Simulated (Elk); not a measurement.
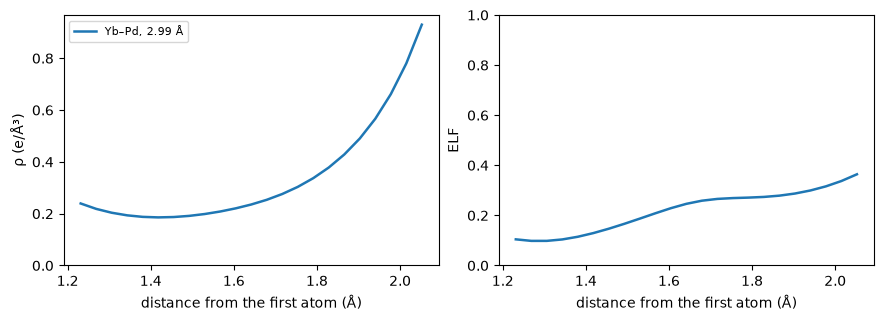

YbPd. Total electron density and ELF along straight lines between neighbouring atoms. The curves leave out the atomic cores.

Space group Pm-3m; the SCF solution may not be the lowest one; no Hubbard U on the f states and no spin–orbit coupling; spin-polarised.

Theory: Kohn-Sham DFT of a periodic cell, PBE, APW+lo converged (Elk).

### What can be read from the curves?

Yb–Pd (2.99 Å): the density is about 0.19 e/Å³ at the midpoint; the ELF is about 0.15 at the midpoint; no shared electron pair shows on this line.

The PBE single point behind this (2 atoms in its input) took 6.1 min of wall time on 2 threads of Arm Neoverse V1. Command: `OMP_NUM_THREADS=2 elk`. The host was shared with other jobs, which can slow a run.
